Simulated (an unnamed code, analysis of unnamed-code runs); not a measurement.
## V_S (site 2) (0) in a 84-atom cell of SrAl2S4 (Cccm)

How does the lattice of SrAl2S4 (Cccm) respond to V_S (site 2) at charge 0, and which states lie at the filling edge? The model is a cell of 84 host atoms with 1 S taken out.

Calculated with the unnamed code; plane-wave PAW DFT, PBEsol; relaxation and single points of a defect supercell.

## (1) The starting structure

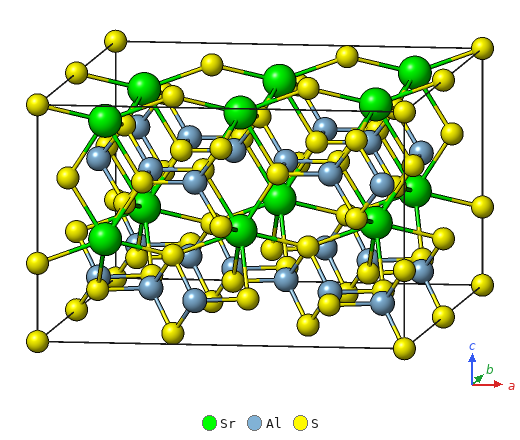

The cell as given, slightly off an axis (strontium green, aluminium light blue, sulfur yellow). Bonds to atoms that aren't drawn are left out. Some periodic images of atoms are drawn too.

The cell holds 83 atoms: 12 Sr, 24 Al and 47 S. Cell: a = 15.733 Å, b = 11.937 Å, c = 10.415 Å, α = 90.0°, β = 90.0°, γ = 78.5°. It derives from SrAl2S4 (space group Cccm). Nearest the centre at fractional (0.500, 0.250, 0.835): Al15 at 2.27 Å, Al21 at 2.27 Å, Sr10 at 3.11 Å, Sr9 at 3.11 Å, S69 at 3.44 Å, S75 at 3.45 Å, S77 at 3.45 Å, S46 at 3.75 Å.

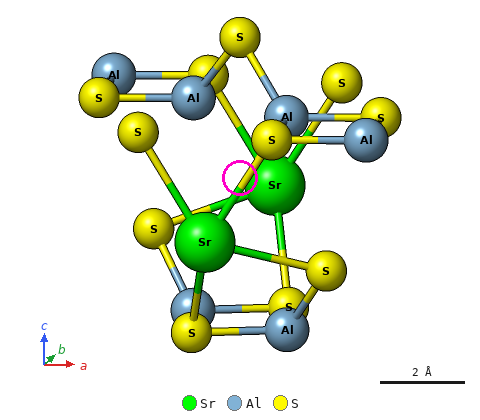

The atoms within 5 Å of the centre. A ring marks the centre wherever it is empty.

Known beforehand: the electronic dielectric constant, (5.15, 4.65, 4.64), and the static one, (9.32, 8.46, 7.92), from a response run on this crystal (DFPT, PBEsol) at that run's own cell.

The cell's shortest repeat is 10.4 Å.

## (2) Relaxation, PBEsol

Random displacements of about 0.08 Å break the site symmetry at the start, so that the relaxation can reach a distorted minimum if there is one. Forces are taken at the zone centre alone.

q0.relax_smeared/input.yaml reads:

```yaml
crystal:
  lattice:
    - [11.83417126, 10.36681709, 0.0]
    - [-5.91708563, 10.36681709, 0.0]
    - [0.0, 0.0, 10.41477452]
  atoms:
    - { symbol: Sr, position: [0.16666667, 0.33333333, 0.25] }
    - { symbol: Sr, position: [0.16666667, 0.83333333, 0.25] }
    - { symbol: Sr, position: [0.5, 0.0, 0.25] }
    - { symbol: Sr, position: [0.5, 0.5, 0.25] }
    - { symbol: Sr, position: [0.83333333, 0.16666667, 0.25] }
    - { symbol: Sr, position: [0.83333333, 0.66666667, 0.25] }
    - { symbol: Sr, position: [0.16666667, 0.33333333, 0.75] }
    - { symbol: Sr, position: [0.16666667, 0.83333333, 0.75] }
    - { symbol: Sr, position: [0.5, 0.0, 0.75] }
    - { symbol: Sr, position: [0.5, 0.5, 0.75] }
    - { symbol: Sr, position: [0.83333333, 0.16666667, 0.75] }
    - { symbol: Sr, position: [0.83333333, 0.66666667, 0.75] }
    - { symbol: Al, position: [0.07987579, 0.15854729, 0.0] }
    - { symbol: Al, position: [0.07987579, 0.65854729, 0.0] }
    - { symbol: Al, position: [0.41320912, 0.32521395, 0.0] }
    - { symbol: Al, position: [0.41320912, 0.82521395, 0.0] }
    - { symbol: Al, position: [0.74654245, 0.49188062, 0.0] }
    - { symbol: Al, position: [0.74654245, 0.99188062, 0.0] }
    - { symbol: Al, position: [0.25345755, 0.00811938, 0.0] }
    - { symbol: Al, position: [0.25345755, 0.50811938, 0.0] }
    - { symbol: Al, position: [0.58679088, 0.17478605, 0.0] }
    - { symbol: Al, position: [0.58679088, 0.67478605, 0.0] }
    - { symbol: Al, position: [0.92012421, 0.34145271, 0.0] }
    - { symbol: Al, position: [0.92012421, 0.84145271, 0.0] }
    - { symbol: Al, position: [0.07907293, 0.15935015, 0.5] }
    - { symbol: Al, position: [0.07907293, 0.65935015, 0.5] }
    - { symbol: Al, position: [0.41240626, 0.32601681, 0.5] }
    - { symbol: Al, position: [0.41240626, 0.82601681, 0.5] }
    - { symbol: Al, position: [0.74573959, 0.49268348, 0.5] }
    - { symbol: Al, position: [0.74573959, 0.99268348, 0.5] }
    - { symbol: Al, position: [0.25426041, 0.00731652, 0.5] }
    - { symbol: Al, position: [0.25426041, 0.50731652, 0.5] }
    - { symbol: Al, position: [0.58759374, 0.17398319, 0.5] }
    - { symbol: Al, position: [0.58759374, 0.67398319, 0.5] }
    - { symbol: Al, position: [0.92092707, 0.34064985, 0.5] }
    - { symbol: Al, position: [0.92092707, 0.84064985, 0.5] }
    - { symbol: S, position: [0.06071144, 0.35399188, 0.0] }
    - { symbol: S, position: [0.06071144, 0.85399188, 0.0] }
    - { symbol: S, position: [0.39404478, 0.02065854, 0.0] }
    - { symbol: S, position: [0.39404478, 0.52065854, 0.0] }
    - { symbol: S, position: [0.72737811, 0.18732521, 0.0] }
    - { symbol: S, position: [0.72737811, 0.68732521, 0.0] }
    - { symbol: S, position: [0.27262189, 0.31267479, 0.0] }
    - { symbol: S, position: [0.27262189, 0.81267479, 0.0] }
    - { symbol: S, position: [0.60595522, 0.47934146, 0.0] }
    - { symbol: S, position: [0.60595522, 0.97934146, 0.0] }
    - { symbol: S, position: [0.93928856, 0.14600812, 0.0] }
    - { symbol: S, position: [0.93928856, 0.64600812, 0.0] }
    - { symbol: S, position: [0.21575744, 0.19894588, 0.5] }
    - { symbol: S, position: [0.21575744, 0.69894588, 0.5] }
    - { symbol: S, position: [0.54909077, 0.36561255, 0.5] }
    - { symbol: S, position: [0.54909077, 0.86561255, 0.5] }
    - { symbol: S, position: [0.8824241, 0.03227922, 0.5] }
    - { symbol: S, position: [0.8824241, 0.53227922, 0.5] }
    - { symbol: S, position: [0.1175759, 0.46772078, 0.5] }
    - { symbol: S, position: [0.1175759, 0.96772078, 0.5] }
    - { symbol: S, position: [0.45090923, 0.13438745, 0.5] }
    - { symbol: S, position: [0.45090923, 0.63438745, 0.5] }
    - { symbol: S, position: [0.78424256, 0.30105412, 0.5] }
    - { symbol: S, position: [0.78424256, 0.80105412, 0.5] }
    - { symbol: S, position: [0.0, 0.25, 0.33486192] }
    - { symbol: S, position: [0.0, 0.75, 0.33486192] }
    - { symbol: S, position: [0.33333333, 0.41666667, 0.33486192] }
    - { symbol: S, position: [0.33333333, 0.91666667, 0.33486192] }
    - { symbol: S, position: [0.66666667, 0.08333333, 0.33486192] }
    - { symbol: S, position: [0.66666667, 0.58333333, 0.33486192] }
    - { symbol: S, position: [0.16666667, 0.08333333, 0.16513808] }
    - { symbol: S, position: [0.16666667, 0.58333333, 0.16513808] }
    - { symbol: S, position: [0.5, 0.25, 0.16513808] }
    - { symbol: S, position: [0.5, 0.75, 0.16513808] }
    - { symbol: S, position: [0.83333333, 0.41666667, 0.16513808] }
    - { symbol: S, position: [0.83333333, 0.91666667, 0.16513808] }
    - { symbol: S, position: [0.0, 0.25, 0.66513808] }
    - { symbol: S, position: [0.0, 0.75, 0.66513808] }
    - { symbol: S, position: [0.33333333, 0.41666667, 0.66513808] }
    - { symbol: S, position: [0.33333333, 0.91666667, 0.66513808] }
    - { symbol: S, position: [0.66666667, 0.08333333, 0.66513808] }
    - { symbol: S, position: [0.66666667, 0.58333333, 0.66513808] }
    - { symbol: S, position: [0.16666667, 0.08333333, 0.83486192] }
    - { symbol: S, position: [0.16666667, 0.58333333, 0.83486192] }
    - { symbol: S, position: [0.5, 0.25, 0.83486192] }
    - { symbol: S, position: [0.5, 0.75, 0.83486192] }
    - { symbol: S, position: [0.83333333, 0.41666667, 0.83486192] }
    - { symbol: S, position: [0.83333333, 0.91666667, 0.83486192] }
  supercell: [1, 1, 1]
  defects: [{ vacancy: 80 }]
basis:
  ecutwfc: 420
  xc_grid: 2
hamiltonian:
  xc: pbesol
kpoints:
  mp_grid: { grid: [1, 1, 1] }
scf:
  occupations: { method: fermi_dirac, width: 0.01 }
  max_iter: 60
output:
  forces: true
  charged_corrections: { epsilon: [5.15, 4.65, 4.64], static_epsilon: [9.32, 8.46, 7.92] }
relax:
  f_tol: 0.01
  max_steps: 80
  random_displacement: { amplitude: 0.08, seed: 8 }
checkpoint:
  write: "../q0.relax_smeared.run"
  compress: false
  write_wavefunctions: true
  write_every: 100000
```

Run with:

```sh
> dft run input.yaml --threads 4 --pin off --max-ram 7536MiB --backend cpu --events-out ev --progress --plain --runs-dir out
```

Numbers of over 12 decimals in the logs are rounded to 6 here.

What it wrote:

```text
[... repeated set-up lines and file paths are left out, and long positions are rounded to six places ...]
Engine: dft, x86_64-unknown-linux-gnu
Pseudopotentials: kind: paw
Pseudopotential: Sr, paw, valence charge 10, recommended cutoff 420 eV (normal), Sr.paw
Pseudopotential: Al, paw, valence charge 3, recommended cutoff 420 eV (normal), Al.paw
Pseudopotential: S, paw, valence charge 6, recommended cutoff 420 eV (normal), S.paw
Functional definition: PBEsol
  exchange = pbesol_x
  correlation = pbesol_c
Crystal: 83 atoms, lattice volume = 1916.569 Å³
Basis set: ecut = 420 eV, 37457 PW (Γ), exchange–correlation on 216×160×144 points (8 copies of the dense FFT grid, shifted against one another)
Bands: 320, of which v1, the nominal top of the filled ones, is band 237 counted from 1 (236 counted from 0)
Symmetry: 1 space group operations
k-points: 1
Non-local potential: Sr, projectors of the file, l = 0: 3, l = 1: 2, l = 2: 2
Non-local potential: Al, projectors of the file, l = 0: 2, l = 1: 2, l = 2: 1
Non-local potential: S, projectors of the file, l = 0: 2, l = 1: 2, l = 2: 2
PAW form: soft (Blöchl's): semilocal exchange-correlation on the pseudo side does not see the compensation charge
PAW frozen core: Sr, regenerated for the run's functional, and the local potential with it (the file was generated under x = pbe(κ = 0.804, μ = 0.219515), c = pbe(β = 0.066725))
PAW frozen core: Al, regenerated for the run's functional, and the local potential with it (the file was generated under x = pbe(κ = 0.804, μ = 0.219515), c = pbe(β = 0.066725))
PAW frozen core: S, regenerated for the run's functional, and the local potential with it (the file was generated under x = pbe(κ = 0.804, μ = 0.219515), c = pbe(β = 0.066725))
PAW one-centre angular grid: Sr, 110 points (default); XC on 64 Gauss nodes
PAW one-centre angular grid: Al, 110 points (default); XC on 64 Gauss nodes
PAW one-centre angular grid: S, 110 points (default); XC on 64 Gauss nodes
Initial density: superposition of atomic densities (neutral atoms: chi_scale 0, normalization atom), corrected by the library's trained network
Initial wavefunctions: pseudopotential atomic-orbital guess
Functional: x = pbesol(κ = 0.804, μ = 0.123457), c = pbesol(β = 0.046)
SCF iter   1: F=—  HF=-96202.920962 eV  |F-HF|=—  |Δ(HF+E_count)|=         —  Δρ=3.46e-3  dr2=4.74e-1  ethr=1.77e-3  ⟨swp⟩=8.0  Hψ=1709  notcnv=0  defer=52
preconditioner: auto → Resta (q_TF=auto, 2.162 Å⁻¹)  ε∞=3.5  [insulator: Δε(μ)=2.101 eV  Ē_g=11.275 eV  σ=0.010 eV  W_gap=1.00  n_scr=328 (ndim 8)  ℏωp=18.0 eV  f_vac=0.037  D(μ)=0.00/eV (n_scr^D=0)  ε∞_Penn≈3.5]
SCF iter   2: F=—  HF=-96202.807603 eV  |F-HF|=—  |Δ(HF+E_count)|=   1.13e-1  Δρ=1.40e-3  dr2=6.75e-2  ethr=9.99e-5  ⟨swp⟩=3.0  Hψ=483  notcnv=0  defer=79
SCF iter   3: F=—  HF=-96202.799059 eV  |F-HF|=—  |Δ(HF+E_count)|=   8.54e-3  Δρ=4.44e-4  dr2=5.85e-3  ethr=1.42e-5  ⟨swp⟩=3.0  Hψ=369  notcnv=0  defer=79
SCF iter   4: F=—  HF=-96202.799508 eV  |F-HF|=—  |Δ(HF+E_count)|=   4.49e-4  Δρ=1.03e-4  dr2=4.05e-4  ethr=1.24e-6  ⟨swp⟩=2.0  Hψ=469  notcnv=0  defer=79
SCF iter   5: F=—  HF=-96202.800579 eV  |F-HF|=—  |Δ(HF+E_count)|=   1.07e-3  Δρ=3.45e-5  dr2=4.86e-5  ethr=8.54e-8  ⟨swp⟩=2.0  Hψ=425  notcnv=0  defer=79
SCF iter   6: F=—  HF=-96202.800598 eV  |F-HF|=—  |Δ(HF+E_count)|=   1.88e-5  Δρ=1.08e-5  dr2=5.79e-6  ethr=1.02e-8  ⟨swp⟩=2.0  Hψ=465  notcnv=0  defer=79
SCF iter   7: F=-96202.800602 eV  HF=-96202.800602 eV  |F-HF|=8.99e-8  |Δ(HF+E_count)|=   3.39e-6  Δρ=3.74e-6  dr2=6.55e-7  ethr=5.27e-10  ⟨swp⟩=5.0  Hψ=1024  notcnv=0
SCF 1 converged in 7 iterations: F = -96202.800602 eV  dr2 = 6.55e-7
  greatest PAW one-centre occupation: 0.986 electrons in one spin orbital (limit 2), on the Sr atom at site 8 (counted from 0), in its partial waves of l = 0
relax step   1: F+E_penalty+E_count = -96202.80060168 eV  Δ(F+E_penalty+E_count) = +0.000e0 eV  max|allowed force component| = 2.276e0 eV/Å  Δτ_max = 0.0000 Å  (7 SCF iters, dr2 threshold 2.50e-6 eV, accepted)
[... the SCF cycles and remarks between the steps are left out from here to the last step ...]
relax step   2: F+E_penalty+E_count = -96204.91862553 eV  Δ(F+E_penalty+E_count) = -2.118e0 eV  max|allowed force component| = 6.555e-1 eV/Å  Δτ_max = 0.1949 Å  (6 SCF iters, dr2 threshold 1.00e-4 eV, accepted)
relax step   3: F+E_penalty+E_count = -96205.05394055 eV  Δ(F+E_penalty+E_count) = -1.353e-1 eV  max|allowed force component| = 4.450e-1 eV/Å  Δτ_max = 0.2000 Å  (6 SCF iters, dr2 threshold 2.69e-5 eV, accepted)
relax step   4: F+E_penalty+E_count = -96205.29971703 eV  Δ(F+E_penalty+E_count) = -2.458e-1 eV  max|allowed force component| = 1.149e-1 eV/Å  Δτ_max = 0.1410 Å  (5 SCF iters, dr2 threshold 1.64e-5 eV, accepted)
relax step   5: F+E_penalty+E_count = -96205.30623780 eV  Δ(F+E_penalty+E_count) = -6.521e-3 eV  max|allowed force component| = 3.066e-2 eV/Å  Δτ_max = 0.0245 Å  (5 SCF iters, dr2 threshold 8.79e-7 eV, accepted)
SCF iter   1: F=—  HF=-96205.304590 eV  |F-HF|=—  |Δ(HF+E_count)|=         —  Δρ=1.82e-4  dr2=6.78e-4  ethr=1.47e-6  ⟨swp⟩=6.0  Hψ=850  notcnv=0  defer=78
SCF iter   2: F=—  HF=-96205.304516 eV  |F-HF|=—  |Δ(HF+E_count)|=   7.42e-5  Δρ=9.72e-5  dr2=1.71e-4  ethr=1.43e-7  ⟨swp⟩=3.0  Hψ=587  notcnv=0  defer=78
SCF iter   3: F=—  HF=-96205.304473 eV  |F-HF|=—  |Δ(HF+E_count)|=   4.35e-5  Δρ=1.71e-5  dr2=7.64e-6  ethr=3.62e-8  ⟨swp⟩=2.0  Hψ=467  notcnv=0  defer=78
SCF iter   4: F=—  HF=-96205.306894 eV  |F-HF|=—  |Δ(HF+E_count)|=   2.42e-3  Δρ=4.93e-6  dr2=5.62e-7  ethr=1.61e-9  ⟨swp⟩=2.0  Hψ=431  notcnv=0  defer=78
SCF iter   5: F=-96205.306894 eV  HF=-96205.306894 eV  |F-HF|=7.13e-10  |Δ(HF+E_count)|=   1.08e-7  Δρ=1.42e-6  dr2=6.94e-8  ethr=2.11e-11  ⟨swp⟩=5.0  Hψ=1025  notcnv=0
SCF 6 converged in 5 iterations: F = -96205.306894 eV  dr2 = 6.94e-8
relax step   6: F+E_penalty+E_count = -96205.30689419 eV  Δ(F+E_penalty+E_count) = -6.564e-4 eV  max|allowed force component| = 9.393e-3 eV/Å  Δτ_max = 0.0089 Å  (5 SCF iters, accepted)
NSCF: frozen V_eff on 1 k-points
the band table was solved once a step of the walk had ended and its energy, with any forces and stress, was formed, with the checks that follow a solve (1478 applications of the Hamiltonian). They found nothing against the state; [...]
SCF converged after 5 iterations
Free energy (F): -96205.306894 eV
Harris-Foulkes:  -96205.306894 eV  (|F-HF|=7.13e-10)
Internal energy: -96205.306894 eV  (E = F + TS)
E sigma→0 (E₀):  -96205.306894 eV
Fermi energy:    6.626154 eV
--- Per-component energies (eV) ---
  E_band       = -1509.126489
  E_kinetic    = 8565.281199
  E_local      = -15577.335902  (includes V_loc(G=0)·N_el)
  E_nonlocal   = 4023.715029
  E_hartree    = 4542.806959
  E_xc         = -7553.332756
  E_vxc        = -6783.548215  (∫ρ·V_xc dr)
  E_paw        = -70106.497963  (= ΣΔE_a)
  E_vpaw       = -822.851852  (= ΣTr[D̂ρ^β])
  E_aug_tail   = 0.000000  (compensation charges beyond the density's cutoff)
  E_ewald      = -20104.926583
  E_core_change = 4.983123  (= ΣΔE_core)
  E_smearing   = -0.000000  (= −TS)
  E_closure    = 0.000000  (closes the sum)
  Σ components = -96205.306894   (vs F -96205.306894, Δ=0.00e0)
--- Forces (eV/Å), atoms counted from 1 ---
  atom   1  Sr    -0.00219952    -0.00120870     0.00142563
  atom   2  Sr    -0.00015890     0.00055783    -0.00066986
  [... 6 atoms left out ...]
  atom   9  Sr     0.00150220    -0.00449490    -0.00091581
  atom  10  Sr    -0.00093619     0.00271045    -0.00020470
  [... 4 atoms left out ...]
  atom  15  Al     0.00932117    -0.00157549     0.00124993
  [... 5 atoms left out ...]
  atom  21  Al    -0.00939265     0.00070186     0.00184405
  [... 5 atoms left out ...]
  atom  27  Al    -0.00100605    -0.00092675    -0.00178119
  [... 12 atoms left out ...]
  atom  40  S      0.00006721    -0.00130454    -0.00006157
  [... 5 atoms left out ...]
  atom  46  S     -0.00048754     0.00080239    -0.00042626
  [... 22 atoms left out ...]
  atom  69  S      0.00027556     0.00026837    -0.00108916
  [... 5 atoms left out ...]
  atom  75  S      0.00128040    -0.00050435     0.00045985
  [... 1 atom left out ...]
  atom  77  S     -0.00050333    -0.00025281    -0.00070857
  [... 6 atoms left out ...]
  max |Σ_I F_I| component: 3.62e-5 eV/Å
--- Band table (eV) ---
  k-point 0: bands = ["-29.2640", "-29.2635", "-29.1831", "-29.1821", [... 312 left out ...] "10.6305", "10.6449", "10.6527", "10.6854"]
--- Relaxed structure (6 steps of the walk, 6 accepted, 0 SCFs on fresh bases) ---
  F+E_penalty+E_count = -96205.30689419 eV   max|allowed force component| = 9.393e-3 eV/Å
  atoms:
    - { symbol: Sr, position: [0.168943, 0.332331, 0.248644] }
    - { symbol: Sr, position: [0.166793, 0.832722, 0.249828] }
    [... 6 atoms left out ...]
    - { symbol: Sr, position: [0.501521, -0.005958, 0.749799] }
    - { symbol: Sr, position: [0.497695, 0.507203, 0.749807] }
    [... 4 atoms left out ...]
    - { symbol: Al, position: [0.422776, 0.316603, -0.007476] }
    [... 5 atoms left out ...]
    - { symbol: Al, position: [0.576462, 0.184596, -0.007493] }
    [... 5 atoms left out ...]
    - { symbol: Al, position: [0.412401, 0.326868, 0.502000] }
    [... 12 atoms left out ...]
    - { symbol: S, position: [0.397666, 0.516466, -0.003848] }
    [... 5 atoms left out ...]
    - { symbol: S, position: [0.601539, 0.984726, -0.003852] }
    [... 22 atoms left out ...]
    - { symbol: S, position: [0.499616, 0.250594, 0.175583] }
    [... 5 atoms left out ...]
    - { symbol: S, position: [0.334511, 0.416373, 0.668671] }
    [... 1 atom left out ...]
    - { symbol: S, position: [0.664700, 0.084894, 0.668658] }
    [... 6 atoms left out ...]
```

It took 32 s on 4 threads of Intel Xeon 6975P-C (Granite Rapids), shared host; peak memory 2.1 GiB; 2 min of CPU time.

Relaxation path:

| step | energy less that of the first step (eV) | largest force component (eV/Å) |
| --- | --- | --- |
| 1 | 0.0000 | 2.2764 |
| 2 | -2.1180 | 0.6555 |
| 3 | -2.2533 | 0.4450 |
| 4 | -2.4991 | 0.1149 |
| 5 | -2.5056 | 0.0307 |
| 6 | -2.5063 | 0.0094 |

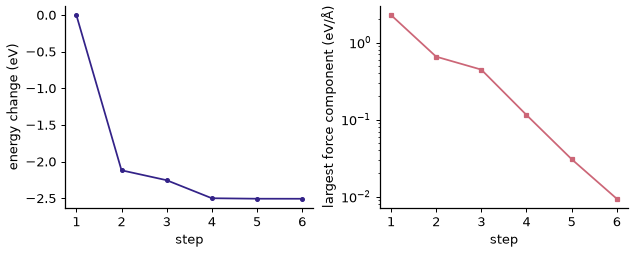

Energy and largest force along the relaxation.

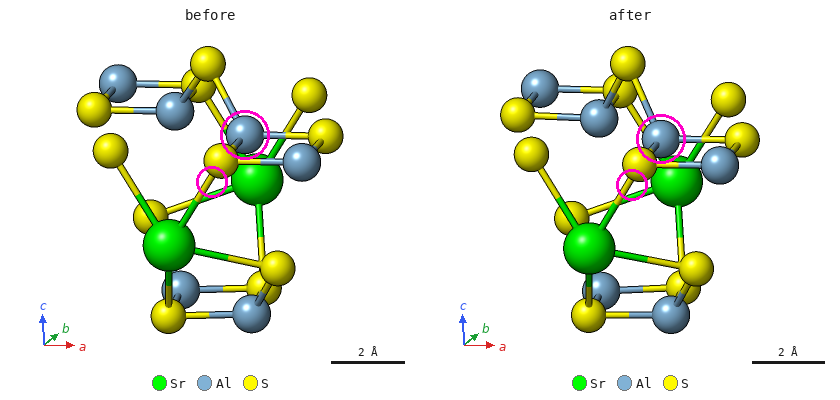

Before and after: the atoms that start within 5 Å of the centre. Al21, which moves most, is ringed if it is among them. A ring with no atom in it marks the empty centre.

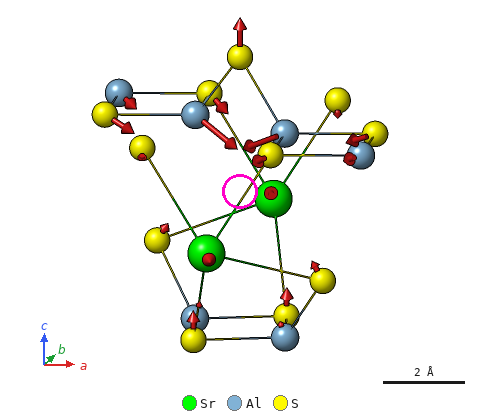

Displacements in the relaxation from the typed sites near the centre, exaggerated, the mean shift taken out; the longest in the cell stands for 0.19 Å. A ring marks the centre wherever it is empty.

The atoms that moved most (Å, from the sites as typed, ahead of the random displacement, the mean shift of all atoms taken out):

| atom | dx | dy | dz | length |
| --- | --- | --- | --- | --- |
| Al21 | -0.172 | -0.007 | -0.077 | 0.189 |
| Al15 | 0.172 | 0.008 | -0.077 | 0.189 |
| S69 | 0.000 | 0.000 | 0.110 | 0.110 |
| S43 | 0.095 | 0.017 | -0.038 | 0.104 |
| S41 | -0.095 | -0.017 | -0.039 | 0.104 |
| S46 | -0.076 | 0.008 | -0.039 | 0.086 |
| S40 | 0.076 | -0.008 | -0.039 | 0.086 |
| Sr10 | -0.062 | 0.049 | -0.001 | 0.079 |

The largest force component ends at 0.0094 eV/Å, within the tolerance of 0.01 eV/Å. The energy fell by 2.51 eV, counted from the randomly displaced start.

The atoms nearest to the centre after the run:

| atom | distance (Å) |
| --- | --- |
| Al21 | 2.092 |
| Al15 | 2.102 |
| Sr9 | 3.177 |
| Sr10 | 3.189 |
| S77 | 3.400 |
| S75 | 3.414 |
| S69 | 3.549 |
| S46 | 3.658 |
| S40 | 3.673 |

(Continued in part 2 of 2.)

[Logs are printed without paths, hosts, clocks, repeated set-up lines and the standing remarks that a program may print on its own settings, such as how far it seeks lower states.]

[Hosts, paths, dates, database ids (printed as entryN), source tags and the programs' standing remarks are cut or masked in the printed files.]

[A defect's name tells the site on which it was built; relaxed atoms can leave that site.]

[For some hosts the program warned that the k-mesh of the response run may be too coarse for force constants and the static dielectric constant; such warnings are not shown here.]
